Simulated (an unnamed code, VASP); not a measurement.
# SrHfO3 in two plane-wave programs

One calculation is typed for both programs; each brings its own data sets and cutoff. How far apart do they land?

Method: plane waves, with VASP 6.6.1 beside it; band structure at LDA, in the unnamed code.

## 1. Set-up

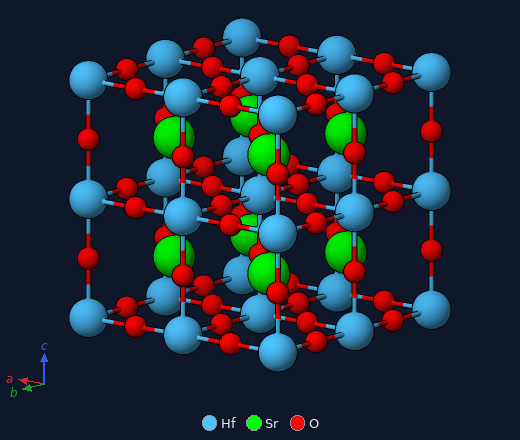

Start, viewed from a free direction; hafnium blue, strontium green, oxygen red. 2×2×2 cells are drawn. Some periodic images of atoms are drawn too.

## 2. VASP: band structure, LDA

The same path points are solved in both programs, so levels can be compared one by one.

Lines of VASP's logs that name or quote its potential files are left out.

File INCAR:

```
SYSTEM = SrHfO3
PREC = Accurate
ENCUT = 440
EDIFF = 1E-08
NELM = 100
ISMEAR = 0
SIGMA = 0.01
LREAL = .FALSE.
ALGO = Normal
GGA = CA
NBANDS = 26
LASPH = .TRUE.
LORBIT = 11
LWAVE = .TRUE.
LCHARG = .FALSE.
KPAR = 8
```

File POSCAR:

```
SrHfO3
1.0
    4.1138000000      0.0000000000      0.0000000000
    0.0000000000      4.1138000000      0.0000000000
    0.0000000000      0.0000000000      4.1138000000
Hf Sr O
1 1 3
Direct
    0.0000000000      0.0000000000      0.0000000000
    0.5000000000      0.5000000000      0.5000000000
    0.5000000000      0.0000000000      0.0000000000
    0.0000000000      0.5000000000      0.0000000000
    0.0000000000      0.0000000000      0.5000000000
```

File KPOINTS:

```
Automatic mesh
0
Gamma
6 6 6
0 0 0
```

File KPOINTS_OPT:

```
Line mode
12
Line-mode
Reciprocal
  0.00000000   0.00000000   0.00000000 GAMMA
  0.00000000   0.50000000   0.00000000 X

  0.00000000   0.50000000   0.00000000 X
  0.50000000   0.50000000   0.00000000 M

  0.50000000   0.50000000   0.00000000 M
  0.00000000   0.00000000   0.00000000 GAMMA

  0.00000000   0.00000000   0.00000000 GAMMA
  0.50000000   0.50000000   0.50000000 R

  0.50000000   0.50000000   0.50000000 R
  0.00000000   0.50000000   0.00000000 X

  0.50000000   0.50000000   0.00000000 M
  0.50000000   0.50000000   0.50000000 R
```

Potentials, in the order of the species: Hf_sv_GW, Sr_sv_GW and O_GW (LDA family, release 64).

Launch:

```
> mpirun -np 8 vasp_std
```

Numbers of over 12 decimals in the logs are rounded to 6 here.

The log of the run:

```text
[banner, memory and clock lines left out]
running    8 mpi-ranks, on    1 nodes
 distrk:  each k-point on    1 cores,    8 groups
 distr:  one band on    1 cores,    1 groups

 POSCAR found type information on POSCAR HfSrO
 POSCAR found :  3 types and       5 ions
|                                                                             |
|           W    W    AA    RRRRR   N    N  II  N    N   GGGG   !!!           |
|           W    W   A  A   R    R  NN   N  II  NN   N  G    G  !!!           |
|           W    W  A    A  R    R  N N  N  II  N N  N  G       !!!           |
|           W WW W  AAAAAA  RRRRR   N  N N  II  N  N N  G  GGG   !            |
|           WW  WW  A    A  R   R   N   NN  II  N   NN  G    G                |
|           W    W  A    A  R    R  N    N  II  N    N   GGGG   !!!           |
|                                                                             |
|     For optimal performance we recommend to set                             |
|       NCORE = 2 up to number-of-cores-per-socket                            |
|     NCORE specifies how many cores store one orbital (NPAR=cpu/NCORE).      |
|     This setting can greatly improve the performance of VASP for DFT.       |
|     The default, NCORE=1 might be grossly inefficient on modern             |
|     multi-core architectures or massively parallel machines. Do your        |
|     Unfortunately you need to use the default for GW and RPA                |
|     calculations (for HF NCORE is supported but not extensively tested      |
|     yet).                                                                   |
|                                                                             |

 LDA part: xc-table for (Slater(with rela. corr.)+CA(PZ))
 , standard interpolation
 POSCAR, INCAR and KPOINTS ok, starting setup
 FFT: planning ... GRIDC
 FFT: planning ... GRID_SOFT
 FFT: planning ... GRID
 WAVECAR not read
 entering main loop
       N       E                     dE             d eps       ncg     rms          rms(c)
DAV:   1     0.364578072024E+03    0.36458E+03   -0.20415E+04  1040   0.135E+03
DAV:   2    -0.407806324463E+02   -0.40536E+03   -0.39346E+03  1556   0.508E+02
DAV:   3    -0.635333795014E+02   -0.22753E+02   -0.22676E+02  1384   0.116E+02
DAV:   4    -0.642342574100E+02   -0.70088E+00   -0.70038E+00  1726   0.202E+01
DAV:   5    -0.642412545377E+02   -0.69971E-02   -0.69965E-02  1478   0.116E+00    0.788E+01
DAV:   6    -0.552061342175E+02    0.90351E+01   -0.45327E+01  1498   0.538E+01    0.720E+01
DAV:   7    -0.547599141238E+02    0.44622E+00   -0.20292E+00  1466   0.127E+01    0.618E+01
DAV:   8    -0.549550399551E+02   -0.19513E+00   -0.18759E+00  1276   0.158E+01    0.633E+01
DAV:   9    -0.545866081436E+02    0.36843E+00   -0.88048E-01  1208   0.106E+01    0.681E+00
DAV:  10    -0.545866931919E+02   -0.85048E-04   -0.19951E-02  1414   0.113E+00    0.791E+00
DAV:  11    -0.545867238704E+02   -0.30678E-04   -0.77415E-04  1722   0.178E-01    0.770E+00
DAV:  12    -0.545864978357E+02    0.22603E-03   -0.39579E-04  1500   0.205E-01    0.654E+00
DAV:  13    -0.545868054812E+02   -0.30765E-03   -0.47257E-03  1468   0.471E-01    0.445E+00
DAV:  14    -0.545863809211E+02    0.42456E-03   -0.85074E-04  1290   0.214E-01    0.144E+00
DAV:  15    -0.545863388764E+02    0.42045E-04   -0.98282E-05  1330   0.713E-02    0.566E-01
DAV:  16    -0.545863320047E+02    0.68717E-05   -0.26437E-05  1338   0.337E-02    0.403E-02
DAV:  17    -0.545863320812E+02   -0.76430E-07   -0.23744E-06  1552   0.110E-02    0.422E-02
DAV:  18    -0.545863320778E+02    0.34152E-08   -0.35659E-07  1686   0.417E-03    0.413E-02
DAV:  19    -0.545863320676E+02    0.10148E-07   -0.91866E-08  1512   0.198E-03    0.519E-03
DAV:  20    -0.545863320672E+02    0.42110E-09   -0.65805E-09   752   0.737E-04
   1 F= -.54586332E+02 E0= -.54586332E+02  d E =-.253751E-37
 Start KPOINTS_OPT (optional k-point list driver)
k-point batch [1-20\72]
       N       E                     dE             ncg
DAV:   1    -0.401944193898E+03   -0.12030E+05     1040
DAV:   2    -0.771142833657E+04   -0.73095E+04     1608
DAV:   3    -0.816450117537E+04   -0.45307E+03     1424
DAV:   4    -0.817964293657E+04   -0.15142E+02     1760
DAV:   5    -0.817985148963E+04   -0.20855E+00     1438
DAV:   6    -0.817985562470E+04   -0.41351E-02     1616
DAV:   7    -0.817985566723E+04   -0.42528E-04     1502
DAV:   8    -0.817985566921E+04   -0.19880E-05     1600
DAV:   9    -0.817985566923E+04   -0.18284E-07     1046
DAV:  10    -0.817985566923E+04   -0.17790E-08     1048
[...]
k-point batch [61-72\72]
       N       E                     dE             ncg
DAV:   1     0.827499564012E+04   -0.16067E+05      624
DAV:   2     0.370527499853E+04   -0.45697E+04      998
DAV:   3     0.345003700148E+04   -0.25524E+03      936
DAV:   4     0.344390694612E+04   -0.61301E+01      984
DAV:   5     0.344380510186E+04   -0.10184E+00      952
DAV:   6     0.344380183658E+04   -0.32653E-02      904
DAV:   7     0.344380181684E+04   -0.19737E-04     1024
DAV:   8     0.344380181648E+04   -0.35801E-06      920
DAV:   9     0.344380181648E+04   -0.47116E-08      696
 writing wavefunctions
```

Hardware: 8 MPI ranks of AMD EPYC 7R43 (Zen 3), shared host.

OUTCAR, selected parts (step 2):

```text
ion  position               nearest neighbor table
   1  0.000  0.000  0.000-   3 2.06   4 2.06   5 2.06   5 2.06   4 2.06   3 2.06
   2  0.500  0.500  0.500-
   3  0.500  0.000  0.000-   1 2.06   1 2.06
   4  0.000  0.500  0.000-   1 2.06   1 2.06
   5  0.000  0.000  0.500-   1 2.06   1 2.06

  LATTYP: Found a simple cubic cell.
 ALAT       =     4.1138000000

 Subroutine GETGRP returns: Found 48 space group operations
 (whereof 48 operations were pure point group operations)

The static configuration has the point symmetry O_h .

 Found     20 irreducible k-points:

   k-points           NKPTS =     20   k-points in BZ     NKDIM =     20   number of bands    NBANDS=     26

   dimension x,y,z NGX =    28 NGY =   28 NGZ =   28
   dimension x,y,z NGXF=    56 NGYF=   56 NGZF=   56

   ENCUT  =  440.0 eV  32.34 Ry    5.69 a.u.   7.04  7.04  7.04*2*pi/ulx,y,z

   NELECT =      40.0000    total number of electrons

 k-points in reciprocal lattice and weights: Automatic mesh
   0.00000000  0.00000000  0.00000000       0.005
   0.16666667  0.00000000  0.00000000       0.028
   0.33333333  0.00000000  0.00000000       0.028
   0.50000000  0.00000000  0.00000000       0.014
   0.16666667  0.16666667  0.00000000       0.056
   0.33333333  0.16666667  0.00000000       0.111
   0.50000000  0.16666667  0.00000000       0.056
   0.33333333  0.33333333  0.00000000       0.056
   0.50000000  0.33333333  0.00000000       0.056
[...]
0.50000000  0.50000000  0.33333333       0.028
   0.50000000  0.50000000  0.50000000       0.005

 average (electrostatic) potential at core
       1 -84.2612       2 -54.2859       3 -70.0976       4 -70.0976       5 -70.0976

 E-fermi :   4.1452

 k-point     1 :       0.0000    0.0000    0.0000
  band No.  band energies     occupation
    ...
     16       3.0618      2.00000
     17       3.0618      2.00000
     18       3.8253      2.00000
     19       3.8253      2.00000
     20       3.8253      2.00000
     21       7.6775      0.00000
     22       7.6775      0.00000
     23       7.6775      0.00000
     24       8.5419      0.00000
     25       8.9543      0.00000
    ...

 k-point     2 :       0.1667    0.0000    0.0000
  band No.  band energies     occupation
    ...
     16       2.7864      2.00000
     17       2.8674      2.00000
     18       3.0097      2.00000
     19       3.7422      2.00000
     20       3.7422      2.00000
     21       7.7944      0.00000
     22       8.3385      0.00000
     23       8.3385      0.00000
     24       9.1119      0.00000
     25       9.3517      0.00000
    ...

 k-point     3 :       0.3333    0.0000    0.0000
  band No.  band energies     occupation
    ...
     16       2.2935      2.00000
     17       2.2935      2.00000
     18       2.5270      2.00000
     19       3.6533      2.00000
     20       3.6533      2.00000
     21       8.0708      0.00000
     22       9.6977      0.00000
     23       9.6977      0.00000
     24       9.9919      0.00000
     25      10.1839      0.00000
    ...

  Total       -3.4503267     -3.4503267     -3.4503267      0.0000000      0.0000000      0.0000000
  in kB      -79.4037979    -79.4037979    -79.4037979      0.0000000      0.0000000      0.0000000
  external PRESSURE =     -79.4037979 kB  Pullay stress =       0.0000000 kB

  energy-cutoff  :      440.00
  volume of cell :       69.62
      direct lattice vectors                 reciprocal lattice vectors
     4.113800000  0.000000000  0.000000000     0.243084253  0.000000000  0.000000000
     0.000000000  4.113800000  0.000000000     0.000000000  0.243084253  0.000000000
     0.000000000  0.000000000  4.113800000     0.000000000  0.000000000  0.243084253

 POSITION                                       TOTAL-FORCE (eV/Angst)
 -----------------------------------------------------------------------------------
      0.00000      0.00000      0.00000         0.000000      0.000000      0.000000
      2.05690      2.05690      2.05690         0.000000      0.000000      0.000000
      2.05690      0.00000      0.00000         0.000000      0.000000      0.000000
      0.00000      2.05690      0.00000         0.000000      0.000000      0.000000
      0.00000      0.00000      2.05690         0.000000      0.000000      0.000000
 -----------------------------------------------------------------------------------
    total drift:                                0.000000      0.000000     -0.000000

  FREE ENERGIE OF THE ION-ELECTRON SYSTEM (eV)
  ---------------------------------------------------
  free  energy   TOTEN  =       -54.5863320672 eV

  energy  without entropy=      -54.5863320672  energy(sigma->0) =      -54.58633207

 total charge
# of ion       s       p       d       f       tot
--------------------------------------------------
    1        3.937   6.053   1.303   0.166  11.460
    2        2.232   5.903   0.244   0.024   8.403
    3        1.530   3.445   0.000   0.000   4.975
    4        1.530   3.445   0.000   0.000   4.975
    5        1.530   3.445   0.000   0.000   4.975
--------------------------------------------------
tot         10.757  22.292   1.547   0.190  34.787

[... 3 further parts left out ...]
```

The run ends at a pressure of -7.94 GPa.

(Part 1 of 2 ends here.)

[Lines on the potential files, build, host, timing and source positions are cut from VASP's logs without a mark.]

[Logs are printed without paths, hosts, clocks, repeated set-up lines and the standing remarks that a program may print on its own settings, such as how far it seeks lower states.]

[Hosts, paths, dates, database ids (printed as entryN), source tags and the programs' standing remarks are cut or masked in the printed files.]
